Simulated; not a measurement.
# Run report: InSe, single-point calculation

InSe (C2/m, 4 atoms in the cell), computed with DFT PBE, spin-orbit coupling, plane waves, PAW.

The structure derives from an entry of the Crystallography Open Database. Figures and captions count atoms from 1; the log counts them from 0 in places.

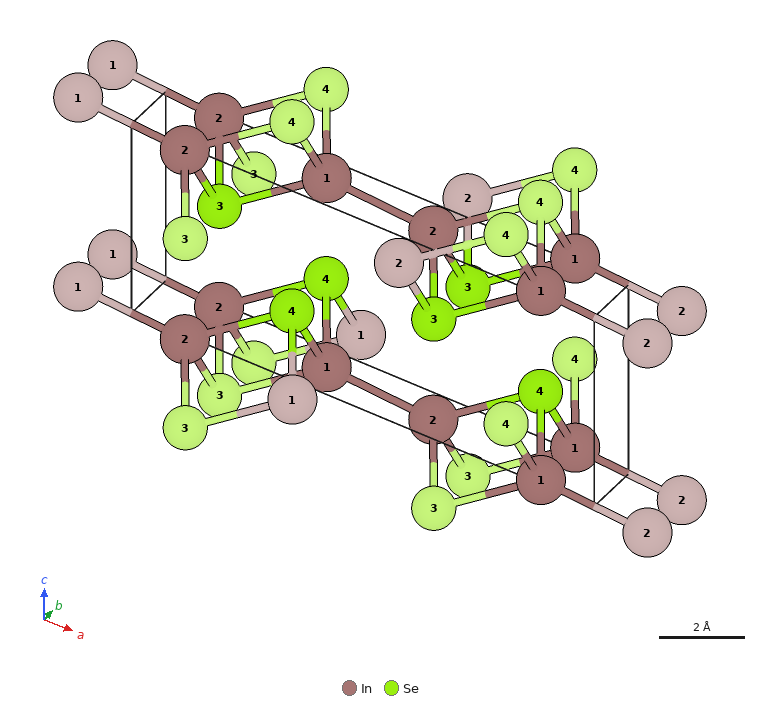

*The input geometry (ball-and-stick view of the cell 2 times as large as that of the calculation, set on its symmetry axes, seen slightly off an axis; neighbours outside the cell are drawn fainter; atoms are numbered from 1 in the order of the input).*

Near neighbours in the crystal (not all of them lie inside the picture): In has 1 In at 2.81 Å and 3 Se at 2.69 to 2.72 Å; Se has 3 In at 2.69 to 2.72 Å.

**The input**
```yaml
crystal:
  lattice:
    - [5.9403839179, -2.0709244522, 0.0060012473]
    - [5.9403839179, 2.0709244522, 0.0060012473]
    - [-1.6147500172, 0.0, 4.2364303386]
  atoms:
    - { symbol: In, position: [0.8848645901, 0.8848645901, 0.0211495372] }
    - { symbol: In, position: [0.1151354099, 0.1151354099, 0.9788504628] }
    - { symbol: Se, position: [0.6532758112, 0.6532758112, 0.6352297564] }
    - { symbol: Se, position: [0.3467241888, 0.3467241888, 0.3647702436] }
basis:
  ecutwfc: 420
  ecutrho_ratio: 4
kpoints:
  mp_grid: { grid: [6, 6, 6] }
hamiltonian:
  xc: pbe
scf:
  occupations: { method: gaussian, width: 0.05 }
output:
  forces: true
  stress: true
  eigenvalues: true
  populations: true
  eigenstates:
    kpoints:
      - [0.25, 0.25, -0.4]
      - [0.261345298, 0.261345298, -0.403083945]
      - [0.238654702, 0.238654702, -0.396916055]
      - [0.246044826, 0.253955174, -0.4]
      - [0.253955174, 0.246044826, -0.4]
      - [0.250011462, 0.250011462, -0.391909014]
      - [0.249988538, 0.249988538, -0.408090986]
      - [0.255225606, 0.260819067, -0.402180679]
      - [0.244774394, 0.239180933, -0.397819321]
      - [0.258030441, 0.258030441, -0.396459488]
      - [0.241969559, 0.241969559, -0.403540512]
      - [0.247211374, 0.252804835, -0.394278809]
      - [0.252788626, 0.247195165, -0.405721191]
      - [0.254273307, 0.258840349, -0.397109184]
      - [0.245726693, 0.241159651, -0.402890816]
      - [0.416666667, 0.416666667, 0.0]
      - [0.428011964, 0.428011964, -0.003083945]
      - [0.405321369, 0.405321369, 0.003083945]
      - [0.412711492, 0.420621841, 0.0]
      - [0.420621841, 0.412711492, 0.0]
      - [0.416678128, 0.416678128, 0.008090986]
      - [0.416655205, 0.416655205, -0.008090986]
      - [0.421892273, 0.427485734, -0.002180679]
      - [0.41144106, 0.405847599, 0.002180679]
      - [0.424697108, 0.424697108, 0.003540512]
      - [0.408636225, 0.408636225, -0.003540512]
      - [0.413878041, 0.419471502, 0.005721191]
      - [0.419455293, 0.413861832, -0.005721191]
      - [0.420939974, 0.425507016, 0.002890816]
      - [0.41239336, 0.407826318, -0.002890816]
    de_dk: true
    e_range: [-0.9798723772024, 0.9090503446472]
magnetization:
  noncollinear: true
  spin_orbit: true
```

Machine: 8 threads of Arm Neoverse V2, 24 GiB of memory available, shared host.

Command:
```bash
dft run input.yaml --threads 8 --pin off --max-ram 15360MiB --backend cpu --events-out ev --progress --plain --runs-dir out
```

**What the program printed**
```
Engine: dft, aarch64-unknown-linux-gnu
Pseudopotentials: kind: paw_fr
Pseudopotential: In, paw_fr, valence charge 13, recommended cutoff 420 eV (normal), In.paw#standard-fr
Pseudopotential: Se, paw_fr, valence charge 16, recommended cutoff 420 eV (normal), Se.paw#standard-fr
Functional definition: PBE
  parameter kappa = 0.804
  parameter beta = 0.06672455060314922
  exchange = pbe_x(kappa = kappa, mu = beta*pi^2/3)
  correlation = pbe_c(beta = beta)
non-collinear run that drives no moment, with spin-orbit: no starting moment large enough to seed its density (crystal.atoms[].spin), no starting occupations that ask for one, no magnetisation constraint and no magnetic field, so the semilocal B_xc is pinned to zero
Crystal: 4 atoms, lattice volume = 104.274 Å³
Basis set: ecut = 420 eV, 2051 PW (Γ), exchange–correlation on 90×90×64 points (8 copies of the dense FFT grid, shifted against one another)
Bands: 70, of which v1, the nominal top of the filled ones, is band 58 counted from 1 (57 counted from 0)
Symmetry: 4 space group operations + 4 with time reversal
Magnetic group: BNS 12.59 (UNI 66), of the structure as read, at distance tolerance 4.7e-5 Å
k-points: 68 of 216
Projection manifold: j_resolved (fully-relativistic pseudo-atomic orbitals)
Non-local potential: In, projectors of the file, l = 0: 2, l = 1: 4, l = 2: 4, l = 3: 4
Non-local potential: Se, projectors of the file, l = 0: 2, l = 1: 4, l = 2: 6, l = 3: 2
PAW form: soft (Blöchl's): semilocal exchange-correlation on the pseudo side does not see the compensation charge
PAW one-centre angular grid: In, 590 points (default); XC on 64 Gauss nodes
PAW one-centre angular grid: Se, 590 points (default); XC on 96 Gauss nodes
Initial density: superposition of atomic densities (chi_scale 0.1, normalization cell, long waves kept (reshape's long-wave potential 0.02 eV rms))
Initial wavefunctions: pseudopotential atomic-orbital guess
Functional: x = pbe(κ = 0.804, μ = 0.2195149727645171), c = pbe(β = 0.06672455060314922)
SCF iter   1: F=—  HF=-22140.718291 eV  |F-HF|=—  |Δ(HF+E_count)|=         —  Δρ=4.11e-2  dr2=2.59e0  dr2_m=0.00e0 (ungated)  ethr=3.10e-3  |M|=0.00e0 ∫|m|=0.00e0 μB  |m|>n=0.0e0 m-floor=0.0e0 τ_xc=0.0e0  β_m=0.30  ⟨swp⟩=7.5  Hψ=10603  notcnv=0  defer=52
preconditioner: auto → Resta (q_TF=auto, 2.474 Å⁻¹)  ε∞=3.4  [insulator: Δε(μ)=0.632 eV  Ē_g=14.483 eV  σ=0.050 eV  W_gap=1.00  n_scr=32 (ndim 8)  ℏωp=22.4 eV  f_vac=0.000  D(μ)=0.00/eV (n_scr^D=0)  ε∞_Penn≈3.4]
spin=Noncollinear: Resta preconditioning applied to the charge; magnetization (m_x, m_y, m_z) channels mix plain (no charge-response kernel on spin).
SCF iter   2: F=—  HF=-22140.203999 eV  |F-HF|=—  |Δ(HF+E_count)|=   5.14e-1  Δρ=2.62e-2  dr2=9.30e-1  dr2_m=0.00e0 (ungated)  ethr=3.10e-3  |M|=0.00e0 ∫|m|=0.00e0 μB  |m|>n=0.0e0 m-floor=0.0e0 τ_xc=0.0e0  β_m=0.52  ⟨swp⟩=2.0  Hψ=2995  notcnv=0  defer=402
SCF iter   3: F=—  HF=-22139.902928 eV  |F-HF|=—  |Δ(HF+E_count)|=   3.01e-1  Δρ=6.84e-3  dr2=4.02e-2  dr2_m=0.00e0 (ungated)  ethr=1.60e-3  |M|=0.00e0 ∫|m|=0.00e0 μB  |m|>n=0.0e0 m-floor=0.0e0 τ_xc=0.0e0  β_m=0.64  ⟨swp⟩=3.9  Hψ=3805  notcnv=0  defer=402
SCF iter   4: F=—  HF=-22139.892022 eV  |F-HF|=—  |Δ(HF+E_count)|=   1.09e-2  Δρ=1.49e-3  dr2=2.86e-3  dr2_m=0.00e0 (ungated)  ethr=6.93e-5  |M|=0.00e0 ∫|m|=0.00e0 μB  |m|>n=0.0e0 m-floor=0.0e0 τ_xc=0.0e0  β_m=0.69  ⟨swp⟩=2.1  Hψ=3034  notcnv=0  defer=398
SCF iter   5: F=—  HF=-22139.892560 eV  |F-HF|=—  |Δ(HF+E_count)|=   5.38e-4  Δρ=4.74e-4  dr2=2.24e-4  dr2_m=0.00e0 (ungated)  ethr=4.92e-6  |M|=0.00e0 ∫|m|=0.00e0 μB  |m|>n=0.0e0 m-floor=0.0e0 τ_xc=0.0e0  β_m=0.85  ⟨swp⟩=2.9  Hψ=4037  notcnv=0  defer=398
SCF iter   6: F=—  HF=-22139.892770 eV  |F-HF|=—  |Δ(HF+E_count)|=   2.10e-4  Δρ=1.24e-4  dr2=1.69e-5  dr2_m=0.00e0 (ungated)  ethr=3.86e-7  |M|=0.00e0 ∫|m|=0.00e0 μB  |m|>n=0.0e0 m-floor=0.0e0 τ_xc=0.0e0  β_m=0.82  ⟨swp⟩=2.0  Hψ=4153  notcnv=0  defer=398
SCF iter   7: F=—  HF=-22139.892777 eV  |F-HF|=—  |Δ(HF+E_count)|=   6.34e-6  Δρ=3.18e-5  dr2=1.04e-6  dr2_m=0.00e0 (ungated)  ethr=2.91e-8  |M|=0.00e0 ∫|m|=0.00e0 μB  |m|>n=0.0e0 m-floor=0.0e0 τ_xc=0.0e0  β_m=0.91  ⟨swp⟩=2.0  Hψ=4153  notcnv=0  defer=398
SCF iter   8: F=—  HF=-22139.892787 eV  |F-HF|=—  |Δ(HF+E_count)|=   1.01e-5  Δρ=6.26e-6  dr2=4.74e-8  dr2_m=0.00e0 (ungated)  ethr=1.79e-9  |M|=0.00e0 ∫|m|=0.00e0 μB  |m|>n=0.0e0 m-floor=0.0e0 τ_xc=0.0e0  β_m=0.94  ⟨swp⟩=2.0  Hψ=4155  notcnv=0  defer=398
SCF iter   9: F=—  HF=-22139.892787 eV  |F-HF|=—  |Δ(HF+E_count)|=   2.10e-8  Δρ=2.06e-6  dr2=4.50e-9  dr2_m=0.00e0 (ungated)  ethr=8.17e-11  |M|=0.00e0 ∫|m|=0.00e0 μB  |m|>n=0.0e0 m-floor=0.0e0 τ_xc=0.0e0  β_m=0.96  ⟨swp⟩=2.0  Hψ=4153  notcnv=0  defer=398
SCF iter  10: F=—  HF=-22139.892787 eV  |F-HF|=—  |Δ(HF+E_count)|=   2.39e-9  Δρ=5.83e-7  dr2=4.81e-10  dr2_m=0.00e0 (ungated)  ethr=7.76e-12  |M|=0.00e0 ∫|m|=0.00e0 μB  |m|>n=0.0e0 m-floor=0.0e0 τ_xc=0.0e0  β_m=0.95  ⟨swp⟩=2.0  Hψ=3473  notcnv=0  defer=398
SCF iter  11: F=—  HF=-22139.892787 eV  |F-HF|=—  |Δ(HF+E_count)|=  2.07e-10  Δρ=1.36e-7  dr2=2.45e-11  dr2_m=0.00e0 (ungated)  ethr=1.00e-12  |M|=0.00e0 ∫|m|=0.00e0 μB  |m|>n=0.0e0 m-floor=0.0e0 τ_xc=0.0e0  β_m=0.98  ⟨swp⟩=2.0  Hψ=3684  notcnv=0  defer=398
SCF iter  12: F=-22139.892787 eV  HF=-22139.892787 eV  |F-HF|=3.64e-12  |Δ(HF+E_count)|=  1.82e-11  Δρ=3.91e-8  dr2=2.87e-12  dr2_m=0.00e0 (ungated)  ethr=1.00e-12  |M|=0.00e0 ∫|m|=0.00e0 μB  |m|>n=0.0e0 m-floor=0.0e0 τ_xc=0.0e0  ⟨swp⟩=11.6  Hψ=13534  notcnv=0
SCF 1 converged in 12 iterations: F = -22139.892787 eV  dr2 = 2.87e-12
  greatest PAW one-centre occupation: 0.999 electrons in one spin orbital (limit 2), on the Se atom at site 3 (counted from 0), in its partial waves of l = 2
```

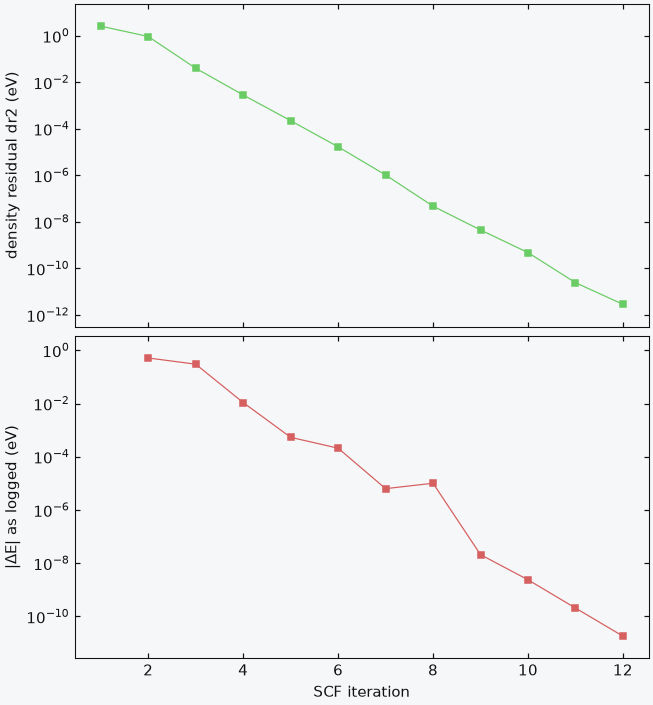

*Convergence of the self-consistent field: density residual dr2 and size of the energy change against the SCF iteration.*

The residual falls at every step.

```
NSCF: frozen V_eff on 30 k-points
SCF converged after 12 iterations
Magnetization: |M| = 0.0000 μB,  M = (+0.0000, +0.0000, +0.0000) μB
Absolute magnetization: 0.0000 μB (∫|m|)
  site 0: m = (+0.0000, +0.0000, +0.0000) μB, |m| = 0.0000 μB  (R = 1.11 Å)
  site 1: m = (+0.0000, +0.0000, +0.0000) μB, |m| = 0.0000 μB  (R = 1.11 Å)
  site 2: m = (+0.0000, +0.0000, +0.0000) μB, |m| = 0.0000 μB  (R = 1.11 Å)
  site 3: m = (+0.0000, +0.0000, +0.0000) μB, |m| = 0.0000 μB  (R = 1.11 Å)
Free energy (F): -22139.892787 eV
Harris-Foulkes:  -22139.892787 eV  (|F-HF|=3.64e-12)
Internal energy: -22139.892787 eV  (E = F + TS)
E sigma→0 (E₀):  -22139.892787 eV
Fermi energy:    8.895166 eV
--- Per-component energies (eV) ---
  E_band       = -826.820655
  E_kinetic    = 722.560857
  E_local      = -7255.042674  (includes V_loc(G=0)·N_el)
  E_nonlocal   = -456.350720
  E_hartree    = 3363.009384
  E_xc         = -639.308963
  E_vxc        = -395.160893  (∫ρ·V_xc dr)
  E_paw        = -12137.230554  (= ΣΔE_a)
  E_vpaw       = -168.844805  (= ΣTr[D̂ρ^β])
  E_aug_tail   = -0.001138  (compensation charges beyond the density's cutoff)
  E_ewald      = -5737.528979
  E_smearing   = -0.000000  (= −TS)
  E_closure    = 0.000000  (closes the sum)
  Σ components = -22139.892787   (vs F -22139.892787, Δ=0.00e0)
--- Forces (eV/Å), atoms counted from 1 ---
  atom   1  In     0.00229442     0.00000000     0.02066204
  atom   2  In    -0.00229442     0.00000000    -0.02066204
  atom   3  Se    -0.01547205     0.00000000     0.00626463
  atom   4  Se     0.01547205    -0.00000000    -0.00626463
  max |Σ_I F_I| component: 0.00e0 eV/Å
--- Stress (GPa, compression-positive) ---
        1.955368      -0.000000       0.067857
       -0.000000       1.907339      -0.000000
        0.067857      -0.000000       1.935254
  P = ⅓ Tr σ = 1.9327 GPa (19.327 kbar)
--- Band table (eV; the first three rows and the last of 68) ---
  k-point 0: bands = ["-39.2137", "-39.2137", "-39.2132", "-39.2132", "-39.1909", "-39.1909", "-39.1907", "-39.1907", "-38.3242", "-38.3242", "-38.3236", "-38.3236", "-38.3077", "-38.3077", "-38.3074", "-38.3074", "-38.2941", "-38.2941", "-38.2940", "-38.2940", "-6.3769", "-6.3769", "-6.3450", "-6.3450", "-6.2610", "-6.2610", "-6.2600", "-6.2600", "-5.5691", "-5.5691", "-5.4986", "-5.4986", "-5.4328", "-5.4328", "-5.4324", "-5.4324", "-5.3243", "-5.3243", "-5.2733", "-5.2733", "-4.9663", "-4.9663", "-3.0518", "-3.0518", "3.9444", "3.9444", "4.3692", "4.3692", "4.8464", "4.8464", "5.8801", "5.8801", "6.2200", "6.2200", "6.6378", "6.6378", "7.0358", "7.0358", "11.0006", "11.0006", "12.0391", "12.0391", "12.5695", "12.5695", "13.4781", "13.4781", "13.7081", "13.7081", "14.0625", "14.0625"]
  k-point 1: bands = ["-39.2137", "-39.2137", "-39.2133", "-39.2133", "-39.1909", "-39.1909", "-39.1908", "-39.1908", "-38.3242", "-38.3242", "-38.3236", "-38.3236", "-38.3077", "-38.3077", "-38.3074", "-38.3074", "-38.2941", "-38.2941", "-38.2940", "-38.2940", "-6.3767", "-6.3767", "-6.3444", "-6.3444", "-6.2608", "-6.2608", "-6.2592", "-6.2592", "-5.5728", "-5.5728", "-5.4980", "-5.4980", "-5.4357", "-5.4357", "-5.4324", "-5.4324", "-5.3220", "-5.3220", "-5.2744", "-5.2744", "-4.8288", "-4.8288", "-3.1689", "-3.1689", "3.4443", "3.4443", "4.0742", "4.0742", "4.7910", "4.7910", "6.2176", "6.2176", "6.5394", "6.5394", "7.0567", "7.0567", "7.4587", "7.4587", "10.6990", "10.6990", "11.0640", "11.0640", "12.8263", "12.8263", "12.9259", "12.9259", "13.8394", "13.8394", "14.9512", "14.9512"]
  k-point 2: bands = ["-39.2137", "-39.2137", "-39.2133", "-39.2133", "-39.1909", "-39.1909", "-39.1908", "-39.1908", "-38.3242", "-38.3242", "-38.3236", "-38.3236", "-38.3076", "-38.3076", "-38.3075", "-38.3075", "-38.2941", "-38.2941", "-38.2940", "-38.2940", "-6.3754", "-6.3754", "-6.3443", "-6.3443", "-6.2603", "-6.2603", "-6.2577", "-6.2577", "-5.5756", "-5.5756", "-5.4980", "-5.4980", "-5.4383", "-5.4383", "-5.4328", "-5.4328", "-5.3194", "-5.3194", "-5.2754", "-5.2754", "-4.4638", "-4.4638", "-3.4948", "-3.4948", "2.6219", "2.6219", "3.5550", "3.5550", "5.5028", "5.5028", "6.4921", "6.4921", "7.1823", "7.1823", "7.3526", "7.3526", "8.0928", "8.0928", "9.9522", "9.9522", "10.2905", "10.2905", "12.0804", "12.0804", "12.8782", "12.8782", "14.4786", "14.4786", "14.6590", "14.6590"]
  k-point 67: bands = ["-39.2136", "-39.2136", "-39.2134", "-39.2134", "-39.1908", "-39.1908", "-39.1908", "-39.1908", "-38.3240", "-38.3240", "-38.3238", "-38.3238", "-38.3076", "-38.3076", "-38.3075", "-38.3075", "-38.2941", "-38.2941", "-38.2940", "-38.2940", "-6.4058", "-6.4058", "-6.2826", "-6.2826", "-6.2822", "-6.2822", "-6.2560", "-6.2560", "-5.6348", "-5.6348", "-5.5066", "-5.5066", "-5.4181", "-5.4181", "-5.4010", "-5.4010", "-5.3289", "-5.3289", "-5.2673", "-5.2673", "-4.3490", "-4.3490", "-3.4823", "-3.4823", "2.1846", "2.1846", "3.1306", "3.1306", "5.9601", "5.9601", "6.8957", "6.8957", "6.9429", "6.9429", "7.2957", "7.2957", "8.1964", "8.1964", "10.4992", "10.4992", "11.4943", "11.4943", "11.5293", "11.5293", "12.3276", "12.3276", "13.3616", "13.3616", "14.2717", "14.2717"]
--- Löwdin populations: 4 sites ---
  site symbol       q [e]
     0     In     12.7443
     1     In     12.7443
     2     Se     16.2075
     3     Se     16.2075
  spilling = 0.001664 (of n_electrons = 58.000000)
```

**File populations.tsv**
```
# site	symbol	l	j	q
# orbitals = lowdin
# n_electrons = 58.000000
# spilling = 0.001664
0	In	0_5S	0.5	1.167620
0	In	1_5P	0.5	0.553948
0	In	1_5P	1.5	1.033833
0	In	2_4D	1.5	3.995902
0	In	2_4D	2.5	5.992961
1	In	0_5S	0.5	1.167620
1	In	1_5P	0.5	0.553948
1	In	1_5P	1.5	1.033833
1	In	2_4D	1.5	3.995902
1	In	2_4D	2.5	5.992961
2	Se	0_4S	0.5	1.762240
2	Se	1_4P	0.5	1.518210
2	Se	1_4P	1.5	2.927436
2	Se	2_3D	1.5	3.999825
2	Se	2_3D	2.5	5.999763
3	Se	0_4S	0.5	1.762240
3	Se	1_4P	0.5	1.518210
3	Se	1_4P	1.5	2.927436
3	Se	2_3D	1.5	3.999825
3	Se	2_3D	2.5	5.999763
```

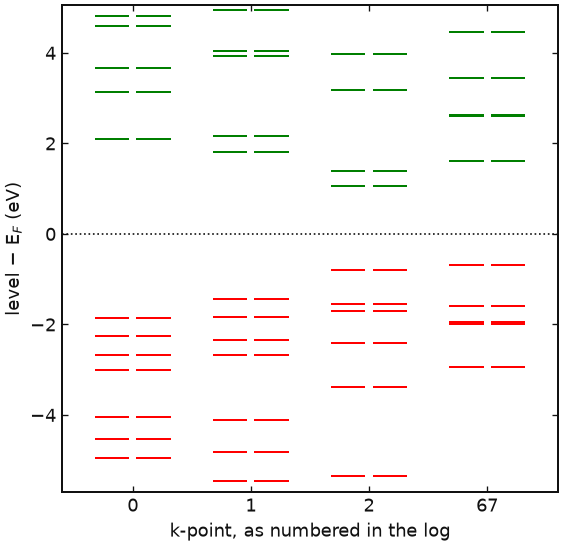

*Kohn–Sham levels near the Fermi level (dotted) at the few k-points that the log prints; levels within 0.02 eV of each other stand side by side.*

Among these points the highest filled and lowest empty levels are 1.76 eV apart; the gap on the full mesh, 0.73 eV, has an edge at a point that isn't printed.

**Key numbers**

```csv
quantity,value
outcome,converged
space group (tolerance 0.01 Å),C2/m (12)
electrons treated,58
free energy,−22139.8928 eV
Fermi energy,8.895 eV
gap on the k-point mesh,0.73 eV
net moment of the cell,0.00 μB
integrated absolute moment,0.00 μB
pressure,1.93 GPa
largest force (length of the vector),0.021 eV/Å
wall time,27 s (CPU time 3.4 min)
peak memory,1.5 GiB
```
